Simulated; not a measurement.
# WC (quintet): inputs that go wrong

3 inputs are run for WC (quintet) as typed; the log has to tell whether the result can be used and what must change.

Computed with an electronic-structure code, Gaussian basis. Level: the settings change from run to run.

17 further runs of the same task are left out: 9 for a known fault of the program, 2 that didn't finish, 6 set aside as unsound or not needed.

## 1. The system

The geometry is a PBE0/def2-TZVP stationary point (not a proven minimum) of the parent state, kept for this charge and spin. No spin-orbit coupling is included. Elements past krypton take def2 core potentials.

2 atoms, charge 0, spin multiplicity 5.

Atoms are counted from 1 here; the program's logs count them from 0.

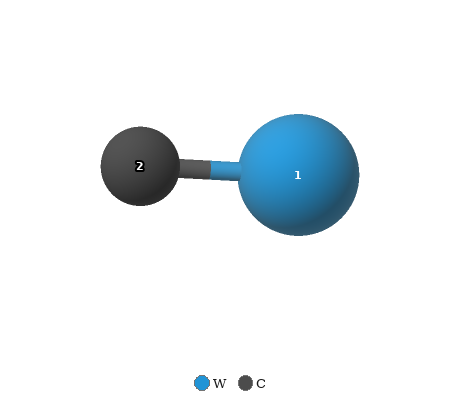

The geometry (tungsten blue, carbon dark grey); atoms are numbered from 1 in the order of the file.

## 2. Input 1

in.yaml reads:

```yaml
crystal:
  periodic: [false, false, false]
  atoms:
    - {symbol: W, position_ang: [0.000000, 0.000000, 0.000000]}
    - {symbol: C, position_ang: [0.000000, 0.000000, 1.698800]}
basis:
  gaussian: {orbitals: def2-SVP}
magnetization: {spin_polarized: false, initial_magnetization: 4}
correlation: {method: sc_nevpt2, electrons: outside_noble_gas, active_space: {window: {electrons: 10, orbitals: 2}}}
```

Run with:

```bash
dft run in.yaml --threads 1 --pin off --events-out ev --progress --plain --max-ram 2393MiB
```

The log of the run:

```text
Functional definition: HF
  name "HF"
  cite "Fock, Z. Phys. 61, 126 (1930) doi:10.1007/BF01340294"
  parent pbe
  exchange = exact_x
  correlation = 0
463 factors; integrals over basis functions are off by at most 1.0e-3 eV
mean field evaluation 1: about -2828.0881 eV, gradient 2.5e1 eV
mean field evaluation 2: about -2828.0973 eV, gradient 2.5e1 eV
mean field evaluation 4: about -2829.8883 eV, gradient 3.7e0 eV
mean field evaluation 8: about -2829.9566 eV, gradient 3.3e-1 eV
mean field evaluation 16: about -2827.5853 eV, gradient 6.5e-1 eV
mean field evaluation 32: about -2826.6906 eV, gradient 5.4e0 eV
mean field evaluation 64: about -2829.9430 eV, gradient 6.7e-1 eV
mean field evaluation 96: about -2828.3957 eV, gradient 8.3e-1 eV
mean field evaluation 128: about -2829.6140 eV, gradient 3.8e-6 eV
mean field -2829.95968854 eV, -103.9991003384 hartree, gradient 6.3e-6 eV, S^2 6.000000; 13 other end points of the search recorded, 0 dependent functions left out
reference -2829.95968854 eV, -103.9991003384 hartree; 12, 8 occupied and 34, 38 virtual orbitals, 463 factors
Error: 10 electrons in 2 orbitals form no window around the highest filled level of the reference
```

Run time: 1.5 s. Hardware: 1 thread of Arm Neoverse V1, shared host.

What is wrong: The run stopped with an error. The active window can't be built from these electrons and orbitals. Fix: choose counts that fit the spin, the electrons and the basis.

## 3. Input 2

in.yaml reads:

```yaml
crystal:
  periodic: [false, false, false]
  atoms:
    - {symbol: W, position_ang: [0.000000, 0.000000, 0.000000]}
    - {symbol: C, position_ang: [0.000000, 0.000000, 1.698800]}
basis:
  gaussian: {orbitals: def2-SVPD, fitting: {mean_field: def2-universal-jkfit}, point_charges: [{charge: 0.50, position_ang: [2.576, -0.112, -0.470]}]}
magnetization: {spin_polarized: false, initial_magnetization: 4}
hamiltonian: {pseudopotentials: {relativity: scalar}}
correlation: {method: qcisd_t, electrons: outside_noble_gas}
scf: {lower_state_search: full}
output: {forces: true}
```

Launched as before.

The log of the run:

```text
Error: YAML parse error: error: line 10 column 23: unknown variant `qcisd_t`, expected one of mp2, rpa, ccsd, ccsd_t, bccd, bccd_t, ccsdt, ccsdt_q, ccsdt_q_b, ccsdtq, fci, sc_nevpt2, fic_nevpt4_sd, fic_mrcisd_q, fic_mrcisd_q_relaxed
  --> <input>:10:23
   |
 8 | magnetization: {spin_polarized: false, initial_magnetization: 4}
 9 | hamiltonian: {pseudopotentials: {relativity: scalar}}
10 | correlation: {method: qcisd_t, electrons: outside_noble_gas}
   |                       ^ unknown variant `qcisd_t`, expected one of mp2, rpa, ccsd, ccsd_t, bccd, bccd_t, ccsdt, ccsdt_q, ccsdt_q_b, ccsdtq, fci, sc_nevpt2, fic_nevpt4_sd, fic_mrcisd_q, fic_mrcisd_q_relaxed
11 | scf: {lower_state_search: full}
12 | output: {forces: true}
   |
```

It took 0.03 s on 1 thread of Arm Neoverse V1, shared host.

**Diagnosis.** The run was refused. The method's name isn't one that the program knows. To mend it, name one from the list in the message.

## 4. Input 3

in.yaml reads:

```yaml
crystal:
  periodic: [false, false, false]
  atoms:
    - {symbol: W, position_ang: [0.000000, 0.000000, 0.000000]}
    - {symbol: C, position_ang: [0.000000, 0.000000, 1.698800]}
basis:
  gaussian: {orbitals: def2-SVP}
magnetization: {spin_polarized: false, initial_magnetization: 4}
correlation: {method: caspt2, electrons: outside_noble_gas}
scf: {lower_state_search: off}
```

The command is unchanged.

The log of the run:

```text
Error: YAML parse error: error: line 9 column 23: unknown variant `caspt2`, expected one of mp2, rpa, ccsd, ccsd_t, bccd, bccd_t, ccsdt, ccsdt_q, ccsdt_q_b, ccsdtq, fci, sc_nevpt2, fic_nevpt4_sd, fic_mrcisd_q, fic_mrcisd_q_relaxed
  --> <input>:9:23
   |
 7 |   gaussian: {orbitals: def2-SVP}
 8 | magnetization: {spin_polarized: false, initial_magnetization: 4}
 9 | correlation: {method: caspt2, electrons: outside_noble_gas}
   |                       ^ unknown variant `caspt2`, expected one of mp2, rpa, ccsd, ccsd_t, bccd, bccd_t, ccsdt, ccsdt_q, ccsdt_q_b, ccsdtq, fci, sc_nevpt2, fic_nevpt4_sd, fic_mrcisd_q, fic_mrcisd_q_relaxed
10 | scf: {lower_state_search: off}
   |
```

Wall time 0.03 s (1 thread of Arm Neoverse V1, shared host).

Diagnosis: The run was refused. The method's name isn't one that the program knows. Cure: name one from the list in the message.

## 5. Summary

```csv
input,level,ended,cause,time
1,"NEVPT2(10,2)/def2-SVP",stopped by an error,the active window can't be built from these electrons and orbitals,1.5 s
2,'qcisd_t'/def2-SVPD,refused,the method's name isn't one that the program knows,0.03 s
3,'caspt2'/def2-SVP,refused,the method's name isn't one that the program knows,0.03 s
```

1 stopped by an error, 2 refused.
